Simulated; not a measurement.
## Sc_Si (+1) in a 54-atom cell of SiC (F-43m)

Aim: the structure, spin and electronic states of Sc_Si in SiC (F-43m) with charge +1. The model is a cell of 54 host atoms with 1 Si taken out and 1 Sc put in.

Calculated with an electronic-structure code; plane-wave PAW DFT, r2SCAN; relaxation and single points of a defect supercell at fixed charge in a uniform background.

## Step 1: The starting structure

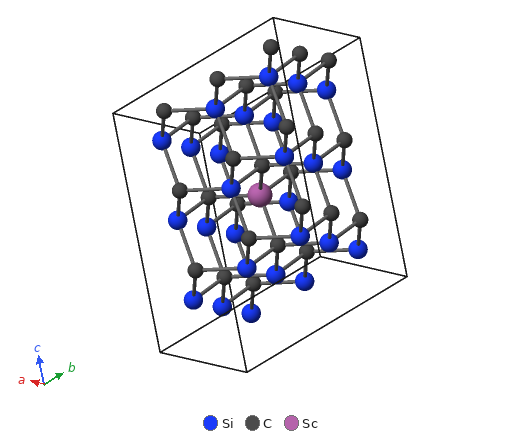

The cell as given, slightly off an axis (silicon blue, carbon dark grey, scandium purple).

The cell holds 54 atoms: 26 Si, 27 C and 1 Sc. Cell: a = 9.242 Å, b = 9.242 Å, c = 9.242 Å, α = 60.0°, β = 60.0°, γ = 60.0°. It derives from SiC (space group F-43m). Nearest the centre at fractional (0.333, 0.667, 0.667): Sc35 at 0.00 Å, C30 at 1.89 Å, C34 at 1.89 Å, C36 at 1.89 Å, C18 at 1.89 Å, Si25 at 3.08 Å, Si23 at 3.08 Å, Si13 at 3.08 Å. The cell carries charge +1.

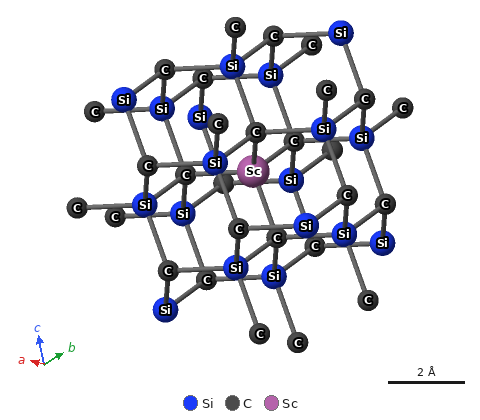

The atoms within 5 Å of the centre.

Screening for the image-charge correction: ε∞ = 7.06, ε0 = 10.43, computed on the host (DFPT, PBEsol, on the r2SCAN cell), and a cell off the functional's own equilibrium shifts the ionic part.

The cell's shortest repeat is 9.2 Å.

The run is spin-polarised, with the moment locked to 2 μB.

## Step 2: Geometry, r2SCAN

Random displacements of about 0.05 Å break the site symmetry at the start, so that the relaxation can reach a distorted minimum if there is one. Forces are taken on a 2×2×2 shifted mesh. The cell holds 1 electron fewer than the neutral one, with a uniform background that keeps it neutral on the whole. The moment is locked at 2 μB to get this spin state; other moments, where tried, are runs of their own.

qp1_M2.relax/input.yaml

```yaml
crystal:
  lattice:
    - [0.0, 6.53488873, 6.53488873]
    - [6.53488873, 0.0, 6.53488873]
    - [6.53488873, 6.53488873, 0.0]
  atoms:
    - { symbol: Si, position: [0.0, 0.0, 0.0] }
    - { symbol: C, position: [0.08333333, 0.08333333, 0.08333333] }
    - { symbol: Si, position: [0.0, 0.0, 0.33333333] }
    - { symbol: C, position: [0.08333333, 0.08333333, 0.41666667] }
    - { symbol: Si, position: [0.0, 0.0, 0.66666667] }
    - { symbol: C, position: [0.08333333, 0.08333333, 0.75] }
    - { symbol: Si, position: [0.0, 0.33333333, 0.0] }
    - { symbol: C, position: [0.08333333, 0.41666667, 0.08333333] }
    - { symbol: Si, position: [0.0, 0.33333333, 0.33333333] }
    - { symbol: C, position: [0.08333333, 0.41666667, 0.41666667] }
    - { symbol: Si, position: [0.0, 0.33333333, 0.66666667] }
    - { symbol: C, position: [0.08333333, 0.41666667, 0.75] }
    - { symbol: Si, position: [0.0, 0.66666667, 0.0] }
    - { symbol: C, position: [0.08333333, 0.75, 0.08333333] }
    - { symbol: Si, position: [0.0, 0.66666667, 0.33333333] }
    - { symbol: C, position: [0.08333333, 0.75, 0.41666667] }
    - { symbol: Si, position: [0.0, 0.66666667, 0.66666667] }
    - { symbol: C, position: [0.08333333, 0.75, 0.75] }
    - { symbol: Si, position: [0.33333333, 0.0, 0.0] }
    - { symbol: C, position: [0.41666667, 0.08333333, 0.08333333] }
    - { symbol: Si, position: [0.33333333, 0.0, 0.33333333] }
    - { symbol: C, position: [0.41666667, 0.08333333, 0.41666667] }
    - { symbol: Si, position: [0.33333333, 0.0, 0.66666667] }
    - { symbol: C, position: [0.41666667, 0.08333333, 0.75] }
    - { symbol: Si, position: [0.33333333, 0.33333333, 0.0] }
    - { symbol: C, position: [0.41666667, 0.41666667, 0.08333333] }
    - { symbol: Si, position: [0.33333333, 0.33333333, 0.33333333] }
    - { symbol: C, position: [0.41666667, 0.41666667, 0.41666667] }
    - { symbol: Si, position: [0.33333333, 0.33333333, 0.66666667] }
    - { symbol: C, position: [0.41666667, 0.41666667, 0.75] }
    - { symbol: Si, position: [0.33333333, 0.66666667, 0.0] }
    - { symbol: C, position: [0.41666667, 0.75, 0.08333333] }
    - { symbol: Si, position: [0.33333333, 0.66666667, 0.33333333] }
    - { symbol: C, position: [0.41666667, 0.75, 0.41666667] }
    - { symbol: Sc, position: [0.33333333, 0.66666667, 0.66666667] }
    - { symbol: C, position: [0.41666667, 0.75, 0.75] }
    - { symbol: Si, position: [0.66666667, 0.0, 0.0] }
    - { symbol: C, position: [0.75, 0.08333333, 0.08333333] }
    - { symbol: Si, position: [0.66666667, 0.0, 0.33333333] }
    - { symbol: C, position: [0.75, 0.08333333, 0.41666667] }
    - { symbol: Si, position: [0.66666667, 0.0, 0.66666667] }
    - { symbol: C, position: [0.75, 0.08333333, 0.75] }
    - { symbol: Si, position: [0.66666667, 0.33333333, 0.0] }
    - { symbol: C, position: [0.75, 0.41666667, 0.08333333] }
    - { symbol: Si, position: [0.66666667, 0.33333333, 0.33333333] }
    - { symbol: C, position: [0.75, 0.41666667, 0.41666667] }
    - { symbol: Si, position: [0.66666667, 0.33333333, 0.66666667] }
    - { symbol: C, position: [0.75, 0.41666667, 0.75] }
    - { symbol: Si, position: [0.66666667, 0.66666667, 0.0] }
    - { symbol: C, position: [0.75, 0.75, 0.08333333] }
    - { symbol: Si, position: [0.66666667, 0.66666667, 0.33333333] }
    - { symbol: C, position: [0.75, 0.75, 0.41666667] }
    - { symbol: Si, position: [0.66666667, 0.66666667, 0.66666667] }
    - { symbol: C, position: [0.75, 0.75, 0.75] }
  host:
    repeats: [3, 3, 3]
    atoms:
      - { symbol: Si, position: [0.0, 0.0, 0.0] }
      - { symbol: C, position: [0.25, 0.25, 0.25] }
total_charge: 1
basis:
  ecutwfc: 500
  xc_grid: 2
hamiltonian:
  xc: r2scan
  pseudopotentials: { kind: paw, paw: { folder: soft_1 } }
kpoints:
  mp_grid: { grid: [2, 2, 2], shift: [0.5, 0.5, 0.5] }
magnetization:
  spin_polarized: true
  initial_magnetization: 2
  spin_locking: { lock_magnetization: hard }
scf:
  occupations: { method: fixed }
  max_iter: 80
output:
  forces: true
  charged_corrections:
    epsilon: 7.06
    static_epsilon: 10.43
    defect_position: [0.333333, 0.666667, 0.666667]
relax:
  f_tol: 0.02
  max_steps: 80
  random_displacement: { amplitude: 0.05, seed: 1461 }
checkpoint:
  write: "../qp1_M2.relax.run"
  compress: false
  write_wavefunctions: true
  write_every: 100000
```

Launch:

```sh
$ dft run input.yaml --threads 4 --pin off --max-ram 7536MiB --backend cpu --events-out ev --progress --plain --runs-dir out
```

Numbers of over 12 decimals in the logs are rounded to 6 here.

What it wrote:

```text
[... repeated set-up lines and file paths are left out, and long positions are rounded to six places ...]
Warning: This run holds its total moment fixed (magnetization.spin_locking.lock_magnetization: hard) and mixes its density by anderson or broyden (scf.mixing.algorithm, typed or taken by auto). [...]
Engine: dft, aarch64-unknown-linux-gnu
Pseudopotentials: kind: paw
Pseudopotential: Si, paw, valence charge 4, recommended cutoff 500 eV (meta_gga), soft_1/Si.paw
Pseudopotential: C, paw, valence charge 4, recommended cutoff 500 eV (meta_gga), soft_1/C.paw
Pseudopotential: Sc, paw, valence charge 11, recommended cutoff 500 eV (meta_gga), soft_1/Sc.paw
Functional definition: r2SCAN
  parameter k0 = 0.174
  parameter k1 = 0.065
  parameter a1 = 4.9479
  exchange = r2scan_x(k0 = k0, k1 = k1, a1 = a1)
  correlation = r2scan_c
Crystal: 54 atoms, lattice volume = 558.142 Å³
Basis set: ecut = 500 eV, 14163 PW (Γ), exchange–correlation on 144×144×144 points (8 copies of the dense FFT grid, shifted against one another)
Bands: 166, of which v1, the nominal top of the filled ones, is band 111 counted from 1 (110 counted from 0)
Symmetry: 1 space group operations
k-points: 4 of 8 (time reversal used)
Non-local potential: Si, projectors of the file, l = 0: 2, l = 1: 2, l = 2: 1
Non-local potential: C, projectors of the file, l = 0: 2, l = 1: 2, l = 2: 1
Non-local potential: Sc, projectors of the file, l = 0: 3, l = 1: 2, l = 2: 3, l = 3: 1
PAW form: soft (Blöchl's): semilocal exchange-correlation on the pseudo side does not see the compensation charge
PAW frozen core: Si, regenerated for the run's functional (the file was generated under x = pbe(κ = 0.804, μ = 0.219515), c = pbe(β = 0.066725))
PAW frozen core: C, regenerated for the run's functional (the file was generated under x = pbe(κ = 0.804, μ = 0.219515), c = pbe(β = 0.066725))
PAW frozen core: Sc, regenerated for the run's functional (the file was generated under x = pbe(κ = 0.804, μ = 0.219515), c = pbe(β = 0.066725))
PAW one-centre angular grid: Si, 302 points (default); XC on 160 Gauss nodes
PAW one-centre angular grid: C, 302 points (default); XC on 219 of its mesh's 2255 points in the sphere
PAW one-centre angular grid: Sc, 590 points (default); XC on 224 Gauss nodes
Initial density: superposition of atomic densities (chi_scale 0.1, normalization cell, long waves kept (reshape's long-wave potential 0.17 eV rms))
Starting moments: Σ|m| = 2 μB on 54 of 54 sites
Initial wavefunctions: pseudopotential atomic-orbital guess
Functional: x = r2scan, c = r2scan; τ floored in thin density (d = 2e-4 eV/Å³)
SCF iter   1: F=—  HF=-25613.912685 eV  |F-HF|=—  |Δ(HF+E_count)|=         —  Δρ=7.48e-2 (↑7.48e-2 ↓7.22e-2)  dr2=1.74e2  dr2_τ=3.78e0  dr2_m=3.46e-2  M=2.000 μB ∫|m|=2.002 μB  β_m=1.20  ethr=3.10e-3  ⟨swp⟩=4.0  Hψ=4608  notcnv=0  defer=410
preconditioner: auto → Resta (q_TF=auto, 2.340 Å⁻¹)  ε∞=4.1  [insulator: Δε(μ)=0.065 eV  Ē_g=13.103 eV  n_scr=112 (ndim 8)  ℏωp=23.0 eV  f_vac=0.000  ε∞_Penn≈4.1]
spin=Collinear: Resta preconditioning applied to the charge; magnetization (m = ρ↑ − ρ↓) channel mixes plain (no charge-response kernel on spin).
SCF iter   2: F=—  HF=-25580.275098 eV  |F-HF|=—  |Δ(HF+E_count)|=    3.36e1  Δρ=4.37e-2 (↑4.37e-2 ↓4.31e-2)  dr2=5.85e1  dr2_τ=1.92e-1  dr2_m=3.56e-3  M=2.000 μB ∫|m|=2.195 μB  β_m=1.20  ethr=3.10e-3  ⟨swp⟩=3.0  Hψ=2369  notcnv=0  defer=418  κ⁻¹=1.0e0(r=1)
SCF iter   3: F=—  HF=-25569.497583 eV  |F-HF|=—  |Δ(HF+E_count)|=    1.08e1  Δρ=2.15e-2 (↑1.59e-2 ↓2.15e-2)  dr2=6.97e0  dr2_τ=6.05e-2  dr2_m=2.39e-1  M=2.000 μB ∫|m|=2.551 μB  β_m=1.20  ethr=3.10e-3  ⟨swp⟩=3.5  Hψ=3107  notcnv=0  defer=410  κ⁻¹=6.9e-2(r=2)
SCF iter   4: F=—  HF=-25569.670505 eV  |F-HF|=—  |Δ(HF+E_count)|=   1.73e-1  Δρ=1.44e-2 (↑1.32e-2 ↓1.44e-2)  dr2=3.75e0  dr2_τ=1.34e-2  dr2_m=1.46e-2  M=2.000 μB ∫|m|=2.375 μB  β_m=1.20  ethr=3.10e-3  ⟨swp⟩=1.5  Hψ=1400  notcnv=0  defer=409  κ⁻¹=7.4e-3(r=3)
SCF iter   5: F=—  HF=-25569.910593 eV  |F-HF|=—  |Δ(HF+E_count)|=   2.40e-1  Δρ=7.40e-3 (↑5.54e-3 ↓7.40e-3)  dr2=1.00e0  dr2_τ=1.08e-2  dr2_m=3.78e-2  M=2.000 μB ∫|m|=2.270 μB  β_m=1.20  ethr=1.69e-3  ⟨swp⟩=2.9  Hψ=1542  notcnv=0  defer=420  κ⁻¹=1.4e-3(r=4)
SCF iter   6: F=—  HF=-25569.929179 eV  |F-HF|=—  |Δ(HF+E_count)|=   1.86e-2  Δρ=4.51e-3 (↑4.19e-3 ↓4.51e-3)  dr2=3.01e-1  dr2_τ=1.71e-3  dr2_m=2.95e-3  M=2.000 μB ∫|m|=2.224 μB  β_m=1.20  ethr=4.52e-4  ⟨swp⟩=2.0  Hψ=1440  notcnv=0  defer=419  κ⁻¹=7.2e-4(r=5)
SCF iter   7: F=—  HF=-25569.955251 eV  |F-HF|=—  |Δ(HF+E_count)|=   2.61e-2  Δρ=1.17e-3 (↑1.17e-3 ↓1.12e-3)  dr2=2.31e-2  dr2_τ=4.53e-4  dr2_m=1.02e-3  M=2.000 μB ∫|m|=2.220 μB  β_m=1.20  ethr=1.35e-4  ⟨swp⟩=2.5  Hψ=1637  notcnv=0  defer=424  κ⁻¹=2.4e-4(r=6)
SCF iter   8: F=—  HF=-25569.963123 eV  |F-HF|=—  |Δ(HF+E_count)|=   7.87e-3  Δρ=9.92e-4 (↑5.69e-4 ↓9.92e-4)  dr2=1.35e-2  dr2_τ=1.86e-4  dr2_m=1.14e-3  M=2.000 μB ∫|m|=2.222 μB  β_m=1.20  ethr=1.04e-5  ⟨swp⟩=2.9  Hψ=1838  notcnv=0  defer=424  κ⁻¹=4.8e-5(r=7)
SCF iter   9: F=—  HF=-25569.964236 eV  |F-HF|=—  |Δ(HF+E_count)|=   1.11e-3  Δρ=6.19e-4 (↑4.00e-4 ↓6.19e-4)  dr2=6.14e-3  dr2_τ=6.26e-5  dr2_m=3.07e-4  M=2.000 μB ∫|m|=2.223 μB  β_m=1.20  ethr=6.06e-6  ⟨swp⟩=2.0  Hψ=1665  notcnv=0  defer=424  κ⁻¹=1.5e-5(r=8)
SCF iter  10: F=—  HF=-25569.964304 eV  |F-HF|=—  |Δ(HF+E_count)|=   6.86e-5  Δρ=2.60e-4 (↑2.60e-4 ↓2.58e-4)  dr2=8.08e-4  dr2_τ=7.03e-6  dr2_m=5.30e-6  M=2.000 μB ∫|m|=2.222 μB  β_m=1.20  ethr=2.77e-6  ⟨swp⟩=2.0  Hψ=2208  notcnv=0  defer=424  κ⁻¹=3.3e-6(r=8)
SCF iter  11: F=—  HF=-25569.964607 eV  |F-HF|=—  |Δ(HF+E_count)|=   3.03e-4  Δρ=1.50e-4 (↑1.26e-4 ↓1.50e-4)  dr2=2.62e-4  dr2_τ=2.93e-6  dr2_m=1.20e-5  M=2.000 μB ∫|m|=2.222 μB  β_m=1.20  ethr=3.64e-7  ⟨swp⟩=2.5  Hψ=1859  notcnv=0  defer=424  κ⁻¹=1.3e-5(r=8)
SCF iter  12: F=—  HF=-25569.964696 eV  |F-HF|=—  |Δ(HF+E_count)|=   8.82e-5  Δρ=1.04e-4 (↑6.21e-5 ↓1.04e-4)  dr2=1.44e-4  dr2_τ=1.74e-6  dr2_m=1.09e-5  M=2.000 μB ∫|m|=2.222 μB  β_m=1.20  ethr=1.18e-7  ⟨swp⟩=2.2  Hψ=1719  notcnv=0  defer=424  κ⁻¹=5.4e-6(r=8)
SCF iter  13: F=—  HF=-25569.964719 eV  |F-HF|=—  |Δ(HF+E_count)|=   2.37e-5  Δρ=4.68e-5 (↑2.20e-5 ↓4.68e-5)  dr2=2.68e-5  dr2_τ=4.77e-7  dr2_m=3.13e-6  M=2.000 μB ∫|m|=2.222 μB  β_m=1.20  ethr=6.47e-8  ⟨swp⟩=2.0  Hψ=1813  notcnv=0  defer=424  κ⁻¹=1.3e-5(r=8)
SCF iter  14: F=—  HF=-25569.964722 eV  |F-HF|=—  |Δ(HF+E_count)|=   2.94e-6  Δρ=2.59e-5 (↑1.32e-5 ↓2.59e-5)  dr2=8.97e-6  dr2_τ=1.17e-7  dr2_m=8.25e-7  M=2.000 μB ∫|m|=2.222 μB  β_m=1.20  ethr=4.50e-9  ⟨swp⟩=4.4  Hψ=3714  notcnv=0  κ⁻¹=9.2e-6(r=8)
[...]
relax step   3: F+E_penalty+E_count = -25573.88761945 eV  Δ(F+E_penalty+E_count) = -4.695e-1 eV  max|allowed force component| = 9.985e-1 eV/Å  Δτ_max = 0.2000 Å  (11 SCF iters, dr2 threshold 1.00e-4 eV, accepted)
relax step   4: F+E_penalty+E_count = -25574.07715582 eV  Δ(F+E_penalty+E_count) = -1.895e-1 eV  max|allowed force component| = 1.474e-1 eV/Å  Δτ_max = 0.1136 Å  (9 SCF iters, dr2 threshold 1.00e-4 eV, accepted)
relax step   5: F+E_penalty+E_count = -25574.08058903 eV  Δ(F+E_penalty+E_count) = -3.433e-3 eV  max|allowed force component| = 6.020e-2 eV/Å  Δτ_max = 0.0463 Å  (12 SCF iters, dr2 threshold 1.36e-6 eV, accepted)
relax step   6: F+E_penalty+E_count = -25574.08254270 eV  Δ(F+E_penalty+E_count) = -1.954e-3 eV  max|allowed force component| = 5.204e-2 eV/Å  Δτ_max = 0.0320 Å  (12 SCF iters, accepted)
relax step   7: F+E_penalty+E_count = -25574.08356961 eV  Δ(F+E_penalty+E_count) = -1.027e-3 eV  max|allowed force component| = 1.059e-2 eV/Å  Δτ_max = 0.0085 Å  (10 SCF iters, dr2 threshold 4.52e-7 eV, accepted)
iter 1 solved again at ethr=2.35e-11 eV; its pass at ethr=3.10e-3 eV (dr2=5.22e-8 eV) is discarded
SCF iter   1: F=—  HF=-25574.083570 eV  |F-HF|=—  |Δ(HF+E_count)|=         —  Δρ=1.91e-6 (↑1.22e-6 ↓1.91e-6)  dr2=5.22e-8  dr2_τ=4.68e-10  dr2_m=2.90e-9  M=2.000 μB ∫|m|=2.222 μB  β_m=1.20  ethr=2.35e-11  ⟨swp⟩=1.0  Hψ=3128  notcnv=0  defer=390
SCF iter   2: F=-25574.083570 eV  HF=-25574.083570 eV  |F-HF|=1.02e-8  |Δ(HF+E_count)|=   7.88e-9  Δρ=1.29e-6 (↑9.04e-7 ↓1.29e-6)  dr2=3.14e-8  dr2_τ=1.44e-10  dr2_m=5.45e-10  M=2.000 μB ∫|m|=2.222 μB  ethr=2.35e-11  ⟨swp⟩=2.0  Hψ=3868  notcnv=0
SCF 8 converged in 2 iterations: F = -25574.083570 eV  dr2 = 3.14e-8
relax step   8: F+E_penalty+E_count = -25574.08356962 eV  Δ(F+E_penalty+E_count) = -1.076e-8 eV  max|allowed force component| = 1.053e-2 eV/Å  Δτ_max = 0.0000 Å  (2 SCF iters, accepted)
NSCF: frozen V_eff on 4 k-points
the band table was solved once a step of the walk had ended and its energy, with any forces and stress, was formed, with the checks that follow a solve (7650 applications of the Hamiltonian). They found nothing against the state; [...]
iter 1 solved again at ethr=1.41e-11 eV; its pass at ethr=3.10e-3 eV (dr2=3.13e-8 eV) is discarded
SCF iter   1: F=—  HF=-25574.083570 eV  |F-HF|=—  |Δ(HF+E_count)|=         —  Δρ=1.29e-6 (↑9.04e-7 ↓1.29e-6)  dr2=3.14e-8  dr2_τ=1.44e-10  dr2_m=5.45e-10  M=2.000 μB ∫|m|=2.222 μB  β_m=1.20  ethr=1.41e-11  ⟨swp⟩=1.0  Hψ=3688  notcnv=0
SCF iter   2: F=-25574.083570 eV  HF=-25574.083570 eV  |F-HF|=8.95e-10  |Δ(HF+E_count)|=   1.25e-9  Δρ=7.88e-7 (↑7.14e-7 ↓7.88e-7)  dr2=1.25e-8  dr2_τ=6.71e-11  dr2_m=3.90e-11  M=2.000 μB ∫|m|=2.222 μB  ethr=1.41e-11  ⟨swp⟩=3.0  Hψ=2834  notcnv=0
SCF 9 converged in 2 iterations: F = -25574.083570 eV  dr2 = 1.25e-8
NSCF: frozen V_eff on 4 k-points
the band table was solved once a step of the walk had ended and its energy, with any forces and stress, was formed, with the checks that follow a solve (4960 applications of the Hamiltonian). They found nothing against the state; [...]
SCF converged after 2 iterations
Stability not checked: this state was not tested for a lower state beside it, because the mixer in use, unlike msr1, does not test its closes by its own steps (another_mixer; see scf.mixing.algorithm and scf.lower_state_search)
Magnetization: 2.0000 μB (112.0000 up, 110.0000 down)
Absolute magnetization: 2.2266 μB (∫|ρ↑−ρ↓|, with the PAW one-centre terms)
Spin contamination: 0.0115 ħ² per cell (⟨S²⟩ above its minimum at these occupations)
Per-site moments (μB) at R_I (Å): [(-0.000252377, 0.777507), (0.00607409, 0.776285), (-0.000223431, 0.777525), [... 51 left out ...]
Free energy (F): -25574.083570 eV
Harris-Foulkes:  -25574.083570 eV  (|F-HF|=8.95e-10)
Internal energy: -25574.083570 eV  (E = F + TS)
E sigma→0 (E₀):  -25574.083570 eV
Fermi energy:    9.474072 (↑ 9.363626, ↓ 9.474072) eV
--- Per-component energies (eV) ---
  E_band       = 533.429925
  E_kinetic    = 3772.556550
  E_local      = -3512.474342  (includes V_loc(G=0)·N_el)
  E_nonlocal   = 1309.541029
  E_hartree    = 1238.154311
  E_xc         = -2760.570585
  E_vxc        = -3234.108801  (∫ρ·V_xc dr)
  E_paw        = -17218.808453  (= ΣΔE_a)
  E_vpaw       = -431.265274  (= ΣTr[D̂ρ^β])
  E_aug_tail   = 0.000402  (compensation charges beyond the density's cutoff)
  E_vtau       = 152.871984  (kinetic-family band-sum trace: ∫τ·v_τ [+ j·A + Jᵃ·Aᵃ] dr)
  E_ewald      = -8399.587833
  E_core_change = -2.894647  (= ΣΔE_core)
  E_smearing   = -0.000000  (= −TS)
  E_closure    = -0.000000  (closes the sum)
  E_deformation_potential = 18.364788  (in the stress; not in F)
  Σ components = -25574.083570   (vs F -25574.083570, Δ=0.00e0)
--- Forces (eV/Å), atoms counted from 1 ---
  atom   1  Si     0.00150443    -0.00223680    -0.00088573
  atom   2  C      0.00091747     0.00168728    -0.00070061
  [... 2 atoms left out ...]
  atom   5  Si    -0.00040327    -0.00016362    -0.00080635
  [... 7 atoms left out ...]
  atom  13  Si     0.00107753     0.00007069    -0.00194138
  [... 4 atoms left out ...]
  atom  18  C      0.00617873    -0.00123047    -0.00010142
  [... 4 atoms left out ...]
  atom  23  Si     0.00474645    -0.00022547     0.00215170
  [... 6 atoms left out ...]
  atom  30  C     -0.00405629     0.01018897    -0.00027032
  atom  31  Si     0.00014079    -0.00012376    -0.00294895
  [... 2 atoms left out ...]
  atom  34  C     -0.00484996    -0.00469345     0.01049201
  atom  35  Sc     0.00996013     0.00647916     0.00926774
  atom  36  C     -0.01057641    -0.00851277    -0.00848127
  [... 16 atoms left out ...]
  atom  53  Si    -0.00064475     0.00394062     0.00253387
  [... 1 atom left out ...]
  max |Σ_I F_I| component: 4.95e-3 eV/Å
--- Charged-cell corrections in eV (Makov–Payne, q = +1.000 e, ε = 10.430) ---
  F (periodic)     = -25574.083570  (uncorrected; the corrections below are reported, never added to it)
  E_corr1          = +0.242156  (monopole, q²α_M/2εL)
  F Makov-Payne    = -25573.841413  (F + E_corr1; no measured alignment; for a localised charge, not one spread in a band: unchecked)
  no potential alignment in this run, which stands beside a crystal: run the host's input off dft write-host-input, and read the two finished runs by dft place-levels (neither reads a slab, a wire or a sheet, whose cell leaves a vacuum)
--- Band table (eV; the first three rows and the last of 8) ---
  k-point 0 ↑: bands = ["-40.6804", "-18.5263", "-18.5145", "-18.4671", [... 158 left out ...] "18.0589", "18.2058", "18.2061", "18.4770"]
  k-point 1 ↑: bands = ["-40.6804", "-18.5263", "-18.5146", "-18.4671", [... 158 left out ...] "18.1134", "18.1168", "18.2120", "18.2545"]
  [... further k-points left out ...]
--- Relaxed structure (8 steps of the walk, 8 accepted, 0 SCFs on fresh bases) ---
  F+E_penalty+E_count = -25574.08356962 eV   max|allowed force component| = 1.053e-2 eV/Å
  atoms:
    - { symbol: Si, position: [-0.000533, 0.000382, 0.000705] }
    - { symbol: C, position: [0.082994, 0.083565, 0.083886] }
    [... 2 atoms left out ...]
    - { symbol: Si, position: [-0.002504, 0.004675, 0.666221] }
    [... 7 atoms left out ...]
    - { symbol: Si, position: [-0.002698, 0.665960, 0.005138] }
    [... 4 atoms left out ...]
    - { symbol: C, position: [0.050419, 0.761144, 0.761521] }
    [... 4 atoms left out ...]
    - { symbol: Si, position: [0.332445, 0.002826, 0.666480] }
    [... 6 atoms left out ...]
    - { symbol: C, position: [0.427240, 0.384357, 0.761494] }
    - { symbol: Si, position: [0.332475, 0.666339, 0.003233] }
    [... 2 atoms left out ...]
    - { symbol: C, position: [0.426648, 0.760492, 0.386724] }
    - { symbol: Sc, position: [0.331336, 0.665225, 0.667158] }
    - { symbol: C, position: [0.425220, 0.759106, 0.759353] }
    [... 16 atoms left out ...]
    - { symbol: Si, position: [0.668946, 0.666305, 0.666490] }
    [... 1 atom left out ...]
```

Elapsed: 7.3 min, on 4 threads of Arm Neoverse V2, shared host; peak memory 3.4 GiB.

[end of part 1 of 2]

[Logs are printed without paths, hosts, clocks, repeated set-up lines and the standing remarks that a program may print on its own settings, such as how far it seeks lower states.]

[Hosts, paths, dates, database ids (printed as entryN), source tags and the programs' standing remarks are cut or masked in the printed files.]

[A defect's name tells the site on which it was built; relaxed atoms can leave that site.]

[For some hosts the program warned that the k-mesh of the response run may be too coarse for force constants and the static dielectric constant; such warnings are not shown here.]
